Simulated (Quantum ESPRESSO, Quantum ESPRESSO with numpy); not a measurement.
## What limits the mobility in CaS (Oldhamite)

Aim: how strongly do carriers in CaS (Oldhamite) couple to the lattice, and what mobility can be expected?

Method: DFT PBE, scalar-relativistic, plane waves, GBRV ultrasoft pseudopotentials, in Quantum ESPRESSO 7.5.

The database entry behind the starting cell differs from later determinations by our own check (0.1 to 0.3 % short, probably kX units), so it need not match the best structure at ambient conditions.

## (1) Set-up

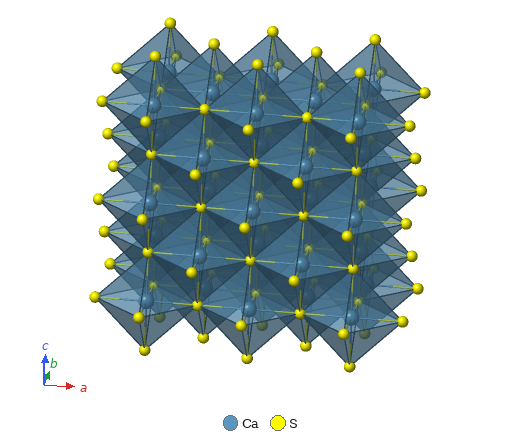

The starting structure, seen slightly off an axis (calcium blue, sulfur yellow). 2×1×2 cells are drawn. This picture shows the conventional cell, with its axes. Some periodic images of atoms are drawn too.

Structure file:

```cif
data_structure
_symmetry_space_group_name_H-M 'P 1'
_symmetry_Int_Tables_number 1
_cell_length_a 4.0206
_cell_length_b 4.0206
_cell_length_c 4.0206
_cell_angle_alpha 60.000
_cell_angle_beta 60.000
_cell_angle_gamma 60.000
_cell_volume 45.96
loop_
_atom_site_label
_atom_site_type_symbol
_atom_site_fract_x
_atom_site_fract_y
_atom_site_fract_z
_atom_site_occupancy
Ca1 Ca 0.00000 0.00000 0.00000 1
S2 S 0.50000 0.50000 0.50000 1
```

## (2) Ground state

The self-consistent density of the unstrained cell, on which its band runs build.

Contents of scf.in:

```
&CONTROL
  calculation = 'scf'
  prefix      = 'x'
  outdir      = './tmp'
  pseudo_dir  = './pseudo'
  tprnfor     = .true.
  tstress     = .true.
/
&SYSTEM
  ibrav       = 0
  nat         = 2
  ntyp        = 2
  ecutwfc     = 40.0
  ecutrho     = 240.0
  occupations = 'fixed'
  nbnd        = 10
/
&ELECTRONS
  conv_thr         = 1.0d-12
  mixing_beta      = 0.7
  electron_maxstep = 100
/
ATOMIC_SPECIES
 Ca     40.0780  Ca.upf
 S      32.0600  S.upf
CELL_PARAMETERS angstrom
     0.000000000    2.843000000    2.843000000
     2.843000000    0.000000000    2.843000000
     2.843000000    2.843000000    0.000000000
ATOMIC_POSITIONS crystal
 Ca     0.000000000   0.000000000   0.000000000
 S      0.500000000   0.500000000   0.500000000
K_POINTS automatic
 8 8 8 0 0 0
```

Run with:

```bash
$ OMP_NUM_THREADS=1 mpirun -n 4 pw.x -nk 4 -in scf.in > scf.out
```

Log:

```text
Program PWSCF v.7.5

     This program is part of the open-source Quantum ESPRESSO suite
     for quantum simulation of materials; please cite
         "P. Giannozzi et al., J. Phys.:Condens. Matter 21 395502 (2009);
         "P. Giannozzi et al., J. Phys.:Condens. Matter 29 465901 (2017);
         "P. Giannozzi et al., J. Chem. Phys. 152 154105 (2020);
     in publications or presentations arising from this work. More details at

     Message from routine setup:
[...]
Total force =     0.000000     Total SCF correction =     0.000000

     Computing stress (Cartesian axis) and pressure

          total   stress  (Ry/bohr**3)                   (kbar)     P=        7.43
   0.00005053  -0.00000000  -0.00000000            7.43       -0.00       -0.00
  -0.00000000   0.00005053  -0.00000000           -0.00        7.43       -0.00
  -0.00000000  -0.00000000   0.00005053           -0.00       -0.00        7.43

     Writing all to output data dir ./tmp/x.save/ :
     XML data file, charge density, pseudopotentials, collected wavefunctions

   JOB DONE.
[key lines of the parts left out:]
!    total energy              =     -99.34188616 Ry
convergence has been achieved in  15 iterations
```

Elapsed: 3.9 s, on 4 MPI ranks of Arm Neoverse V2, shared host; peak memory 0.08 GiB; 15 s of CPU time.

Numbers from this step:

```
free energy                  : -1351.6152 eV
energy per atom              : -675.8076 eV
volume per atom              : 22.98 Å³
pressure                     : 0.743 GPa
gap on the ground-state mesh : 2.355 eV
```

At this level the gap is 2.35 eV on the k-mesh of the self-consistent run, which can miss the band edges.

## (3) Effective masses

The curvature is taken from levels at small steps around each extremum, in 13 directions and at two step lengths.

Contents of bands.in:

```
&CONTROL
  verbosity = 'high'
  calculation = 'bands'
  prefix      = 'x'
  outdir      = './tmp'
  pseudo_dir  = './pseudo'
/
&SYSTEM
  nbnd = 16
  ibrav       = 0
  nat         = 2
  ntyp        = 2
  ecutwfc     = 40.0
  ecutrho     = 240.0
  occupations = 'fixed'
/
&ELECTRONS
  diago_full_acc = .true.
  diago_thr_init = 1.0d-9
  conv_thr         = 1.0d-12
  mixing_beta      = 0.7
  electron_maxstep = 100
/
ATOMIC_SPECIES
 Ca     40.0780  Ca.upf
 S      32.0600  S.upf
CELL_PARAMETERS angstrom
     0.000000000    2.843000000    2.843000000
     2.843000000    0.000000000    2.843000000
     2.843000000    2.843000000    0.000000000
ATOMIC_POSITIONS crystal
 Ca     0.000000000   0.000000000   0.000000000
 S      0.500000000   0.500000000   0.500000000
K_POINTS crystal
 106
   0.000000000 -0.500000000 -0.500000000 1
   0.000000000 -0.481900900 -0.481900900 1
   0.018099100 -0.500000000 -0.481900900 1
   0.018099100 -0.481900900 -0.500000000 1
   0.012797996 -0.487202004 -0.474404007 1
  -0.012797996 -0.487202004 -0.500000000 1
   0.012797996 -0.474404007 -0.487202004 1
  -0.012797996 -0.500000000 -0.487202004 1
      [... 98 more points cut here ...]
```

Run with:

```bash
$ OMP_NUM_THREADS=1 mpirun -n 4 pw.x -nk 4 -in bands.in > bands.out
```

Log:

```text
[banner, memory and clock lines left out]
Program PWSCF v.7.5

     Atomic positions and unit cell read from directory:
     ./tmp/x.save/

     Message from routine setup:
     using ibrav=0 with symmetry is DISCOURAGED, use correct ibrav instead

     G-vector sticks info

     bravais-lattice index     =            0
     lattice parameter (alat)  =       7.5979  a.u.
     unit-cell volume          =     310.1396 (a.u.)^3
     number of atoms/cell      =            2
     number of atomic types    =            2
     number of electrons       =        16.00
[...]
k =-0.6815 0.0000-0.0000 (  1318 PWs)   bands (ev):

   -33.1101 -14.2245 -14.1498 -14.1498  -4.6295   3.7917   5.2701   5.2701
[...]
k =-0.7071 0.0256-0.0000 (  1316 PWs)   bands (ev):

[...]
k =-0.7071 0.0000 0.0256 (  1316 PWs)   bands (ev):

[...]
[... levels at further points cut ...]
          k = 0.0111-0.0111-0.0111 (  1363 PWs)   bands (ev):

   -33.1252 -14.1011 -14.1007 -14.1007  -5.2550   6.0650   6.0737   6.0737
    10.2448  10.2478  10.2478  10.2742  10.8439  10.8439  16.9473  19.1205

     XML data file, pseudopotentials, collected wavefunctions
```

It took 5.3 s on 4 MPI ranks; peak memory 0.09 GiB.

This step gave:

| Property | Result |
| --- | --- |
| gap | 2.355 eV |
| least direct gap at the extrema | 3.164 eV |

Principal masses from central differences at 0.008 and 0.03 1/Å; none where several bands meet, where no mass tensor could be fitted or where the gap at the point is too small for a parabola; 0.04 and 0.08 1/Å away from Γ, extrapolated to zero step, since the plane-wave count jumps with k. Band extrema:

```csv
band,point,k1,k2,k3,valleys in the zone,degeneracy,E - E_VBM (eV),direct gap there (eV),m1 (m_e),m2 (m_e),m3 (m_e),DOS mass of one valley (m_e),conductivity mass (m_e),non-parabolicity (1/eV)
conduction,X,0,-0.5,-0.5,3,1,2.355,3.164,0.311,0.311,1.42,0.516,0.42,-
valence,Γ,0,0,0,1,3,0,4.166,-,-,-,-,-,-
```

The refined gap is 2.355 eV, within a few meV of the value on the ground-state mesh. The valence top is threefold here, which spin–orbit coupling would split.

## (4) Deformation potentials

Levels of different cells share no zero. Differences between bands need none; single edges are taken against the potential at the nuclei and a deep semicore band.

This step: DFT PBE, scalar-relativistic, plane waves, GBRV ultrasoft pseudopotentials (Quantum ESPRESSO with numpy post-processing).

This step gave:

```yaml
bulk_modulus: 60.3 GPa
conduction_volume_potential: 5.813 eV, from the deepest semicore band
valence_volume_potential: 3.555 eV, from the deepest semicore band
c11: 131.3 GPa
c12: 24.7 GPa
c44: 33.8 GPa
shear_deformation_potential_b: -0.249 eV (Bir-Pikus, valence band at Γ)
shear_deformation_potential_d: -2.968 eV (Bir-Pikus, valence band at Γ)
u_of_the_x_valleys: 0.546 eV, Herring-Vogt Xi_u of that conduction valley
effective_acoustic_potentials: 5.83, 5.01 eV, electrons and holes, as the scattering model takes them: the volume part, with a shear part where a uniaxial potential or b and d were obtained; below cubic symmetry the r.m.s. over the strain directions that were run, each counted once
volume_deformation_potential_of_the_gap: 2.259 eV, dE_gap/dlnV
pressure_coefficient_of_the_gap: -37.4 meV/GPa
```

Central differences at +-0.01; hydro per unit volume strain; trig: xy = yz = xz; mean over a degenerate set; potential at the nuclei: smooth potential under a Gaussian of 0.2 Å, mean over atoms; neither reference gives absolute potentials. Deformation, by row:

| strain | band | point | kx (Å⁻¹) | ky (Å⁻¹) | kz (Å⁻¹) | dE/d(strain), from the electrostatic potential at the nuclei (eV) | the same from the deepest semicore band (eV) | lowest branch less the mean (eV) | highest branch less the mean (eV) |
| --- | --- | --- | --- | --- | --- | --- | --- | --- | --- |
| hydro | conduction | X | -1.105 | 0 | 0 | 4.359 | 5.813 | - | - |
| hydro | valence | Γ | 0 | 0 | 0 | 2.1 | 3.555 | 0 | 0 |
| zz | conduction | X | -1.105 | 0 | 0 | 4.177 | 5.634 | - | - |
| zz | conduction | X | 0 | 0 | -1.105 | 4.724 | 6.18 | - | - |
| zz | valence | Γ | 0 | 0 | 0 | 2.099 | 3.556 | -0.499 | 0.249 |
| trig | conduction | X | -1.105 | 0 | 0 | -0.019 | -0.015 | - | - |
| trig | valence | Γ | 0 | 0 | 0 | 0.004 | 0.008 | -10.28 | 5.14 |

One per cent more volume, by uniform scaling, moves the gap of 2.35 eV by +23 meV.

## (5) Linear response at Γ

The response to fields and displacements at Γ gives ε∞, the Born charges and the optical modes.

This step: DFT PBE, scalar-relativistic, plane waves, GBRV ultrasoft pseudopotentials (Quantum ESPRESSO 7.5).

Contents of ph.in:

```
phonons
&INPUTPH
  prefix = 'x'
  outdir = './tmp'
  fildyn = 'g.dyn'
  tr2_ph = 1.0d-16
  epsil  = .true.
/
0.000000000 0.000000000 0.000000000
```

scf.in is that of step 2.

Run with:

```bash
$ OMP_NUM_THREADS=1 mpirun -n 4 ph.x -nk 4 -in ph.in > ph.out
```

Log:

```text
[banner, memory and clock lines left out]
Program PHONON v.7.5

     ./tmp/x.save/

     IMPORTANT: XC functional enforced from input :
     Exchange-correlation= PBE
                           (   1   4   3   4   0   0   0)
     Any further DFT definition will be discarded
     Please, verify this is what you really want

     G-vector sticks info

     Check: negative core charge=   -0.000001
     Reading collected, re-writing distributed wavefunctions in ./tmp/

     Number and degeneracy of irreps per q-point
       N         xq(1)         xq(2)         xq(3)   N irreps
[...]
freq (    1) =      -0.202265 [THz] =      -6.746837 [cm-1]
     freq (    2) =      -0.202265 [THz] =      -6.746837 [cm-1]
     freq (    3) =      -0.202265 [THz] =      -6.746837 [cm-1]
     freq (    4) =       6.629058 [THz] =     221.121580 [cm-1]
     freq (    5) =       6.629058 [THz] =     221.121580 [cm-1]
     freq (    6) =       6.629058 [THz] =     221.121580 [cm-1]
 **************************************************************************

     Mode symmetry, O_h (m-3m)  point group:

     freq (   1-   3) =         -6.7  [cm-1]   --> T_1u G_15  G_4- I
     freq (   4-   6) =        221.1  [cm-1]   --> T_1u G_15  G_4- I
```

Run time: 38 s. Hardware: 4 MPI ranks; peak memory 0.37 GiB.

This step gave:

```
Γ frequencies : -6.75, -6.75, -6.75, 221.1, 221.1, 221.1 cm⁻¹ (negative: imaginary), no sum rule, no LO-TO term
Γ symmetry    : T_1u G_15 G_4- I, T_1u G_15 G_4- I, T_1u G_15 G_4- I, T_1u G_15 G_4- I, T_1u G_15 G_4- I, T_1u G_15 G_4- I
```

ε∞:

```
5.03 0.00 0.00
0.00 5.03 0.00
0.00 0.00 5.03
```

Born charge (rows field, columns displacement), before the sum rule (e), principal values of the symmetric part by kind of site:

```csv
atom,atoms with these values,low,middle,high,mean
Ca1,1,2.36,2.36,2.36,2.36
S2,1,-2.37,-2.37,-2.37,-2.37
```

In full for S2:

```
-2.37  0.00  0.00
 0.00 -2.37  0.00
 0.00  0.00 -2.37
```

Normalised displacements of the dynamical-matrix file; no sum rule. The modes at Γ (shares of kinetic energy by element, %) (negative means imaginary):

| mode | frequency (cm⁻¹) | symmetry | Ca % | S % |
| --- | --- | --- | --- | --- |
| 1 | -6.7 | T_1u G_15 G_4- I | 55 | 45 |
| 2 | -6.7 | T_1u G_15 G_4- I | 55 | 45 |
| 3 | -6.7 | T_1u G_15 G_4- I | 55 | 45 |
| 4 | 221.1 | T_1u G_15 G_4- I | 45 | 55 |
| 5 | 221.1 | T_1u G_15 G_4- I | 45 | 55 |
| 6 | 221.1 | T_1u G_15 G_4- I | 45 | 55 |

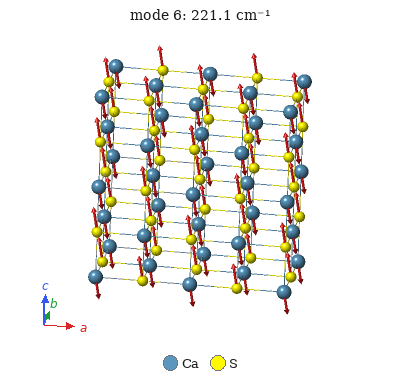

Displacement patterns of mode 6 at Γ; arrows are exaggerated. 2×1×2 conventional cells are drawn. Some periodic images of atoms are drawn too.

## (6) dynmat.x

The dynamical matrix is diagonalised with the sum rule, and the modes' dipoles give the ionic part of the static constant.

Contents of dynmat.in:

```
&INPUT
  fildyn = 'g.dyn'
  asr    = 'simple'
  fileig = 'dynmat.eig'
  lperm  = .true.
/
```

Run with:

```bash
$ dynmat.x -in dynmat.in > dynmat.out
```

Log:

```text
[banner, memory and clock lines left out]
Program DYNMAT v.7.5

     Reading Dynamical Matrix from file g.dyn
     ...Force constants read
     ...epsilon and Z* read
     A direction for q was not specified:TO-LO splitting will be absent

     Polarizability (A^3 units)
     multiply by 0.427007 for Clausius-Mossotti correction
        14.722673   -0.000000    0.000000
         0.000000   14.722673    0.000000
         0.000000    0.000000   14.722673

     IR activities are in (D/A)^2/amu units

# mode   [cm-1]    [THz]      IR
    1     -0.00   -0.0000    0.0000
    2     -0.00   -0.0000    0.0000
    3     -0.00   -0.0000    0.0000
    4    221.27    6.6334    7.2382
    5    221.27    6.6334    7.2382
    6    221.27    6.6334    7.2382

Electronic dielectric permittivity tensor (relative, adimensional)
[...]
... with zone-center polar mode contributions
[...]
0.000000   11.886695    0.000000
         0.000000    0.000000   11.886695
```

The job ended after 0.47 s (1 thread; peak memory 0.37 GiB).

Numbers from this step:

```yaml
frequencies: 0, 0, 0, 221.3, 221.3, 221.3 cm⁻¹
```

Unit eigenvectors of the mass-weighted matrix after the sum rule; no LO-TO term. The modes at Γ (shares of kinetic energy by element, %):

```csv
mode,frequency (cm⁻¹),symmetry,Ca %,S %
1,0.0,T_1u G_15 G_4- I,56,44
2,0.0,T_1u G_15 G_4- I,56,44
3,0.0,T_1u G_15 G_4- I,56,44
4,221.3,T_1u G_15 G_4- I,44,56
5,221.3,T_1u G_15 G_4- I,44,56
6,221.3,T_1u G_15 G_4- I,44,56
```

Each mode apart, no LO-TO term. Infrared lines, with heights relative to the strongest:

```
position (cm⁻¹)  lines merged             label  IR intensity, relative
            221             3  T_1u G_15 G_4- I                     100
```

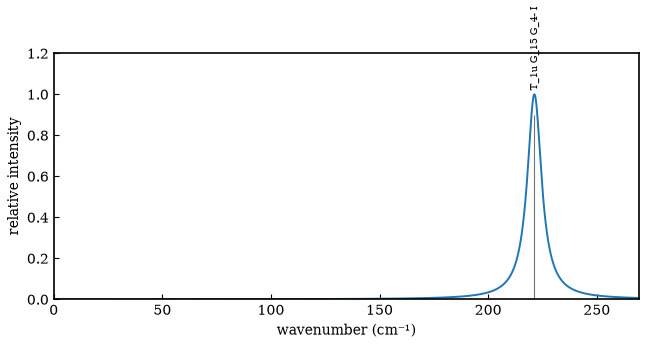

The infrared spectrum, broadened with Lorentzians of width 8 cm⁻¹; bars mark the lines.

ε₀ (ions relaxed, fixed cell):

```
11.89  0.00  0.00
 0.00 11.89  0.00
 0.00  0.00 11.89
```

## (7) Zone-centre modes with the field of longitudinal waves

Contents of dynmat.in:

```
&INPUT
  fildyn = 'g.dyn'
  asr    = 'simple'
  fileig = 'dynmat.eig'
  q(1)   = 1.0
  q(2)   = 0.0
  q(3)   = 0.0
/
```

Run with:

```bash
$ dynmat.x -in dynmat.in > dynmat.out
```

Log:

```text
[banner, memory and clock lines left out]
Program DYNMAT v.7.5

     Reading Dynamical Matrix from file g.dyn
     ...Force constants read
     ...epsilon and Z* read

     Polarizability (A^3 units)
     multiply by 0.427007 for Clausius-Mossotti correction
        14.722673   -0.000000    0.000000
         0.000000   14.722673    0.000000
         0.000000    0.000000   14.722673

     IR activities are in (D/A)^2/amu units

# mode   [cm-1]    [THz]      IR
    1     -0.00   -0.0000    0.0000
    2     -0.00   -0.0000    0.0000
    3     -0.00   -0.0000    0.0000
    4    221.27    6.6334    7.2382
    5    221.27    6.6334    7.2382
    6    340.29   10.2017    7.2382
```

Run time: 0.47 s. Hardware: 1 thread; peak memory 0.37 GiB.

Numbers from this step:

* frequencies: 0, 0, 0, 221.3, 221.3, 340.3 cm⁻¹

## (8) Polaron and mobility models

The masses and dielectric data now enter closed formulas: Feynman's polaron for polar coupling, and, with the potentials and the stiffness, relaxation times for acoustic, polar and impurity scattering.

This step: DFT PBE, scalar-relativistic, plane waves, GBRV ultrasoft pseudopotentials (Quantum ESPRESSO with numpy post-processing).

Numbers from this step:

```yaml
electron_hydrogenic_level: 40.5 meV, effective-mass donor or acceptor, conductivity mass and static constant
electron_bohr_radius: 15 Å
hole_hydrogenic_level: 83.6 meV, effective-mass donor or acceptor, conductivity mass and static constant
hole_bohr_radius: 7.24 Å
froehlich_estimate_of_the_gap_shift: -140.9 meV, zero-point, weak-coupling estimate
wannier_exciton_binding: 153, 27.3 meV, with eps_inf and with eps_static
```

Parabolic valleys; elastic rates added, polar scattering with in-scattering (Rode's ladder). Electrons at 300 K, model:

| n = N_ionised (cm^-3) | mobility (cm²/Vs) | \|S\| (uV/K) | conductivity (S/cm) | power factor (uW/cm K²) |
| --- | --- | --- | --- | --- |
| 1.00e15 | 79.4 | 1053 | 0.0127 | 0.0141 |
| 1.00e16 | 78.9 | 855 | 0.126 | 0.0924 |
| 1.00e17 | 75.8 | 659 | 1.21 | 0.528 |
| 1.00e18 | 65.7 | 469 | 10.5 | 2.31 |
| 1.00e19 | 53 | 283 | 84.9 | 6.8 |
| 1.00e20 | 46.2 | 123 | 741 | 11.2 |

(Part 1 of 2 ends here.)

[Launcher and loader lines and one remark on files are left out of these logs.]

[Logs are printed without paths, hosts, clocks, repeated set-up lines and the standing remarks that a program may print on its own settings, such as how far it seeks lower states.]

[Hosts, paths, dates, database ids (printed as entryN), source tags and the programs' standing remarks are cut or masked in the printed files.]
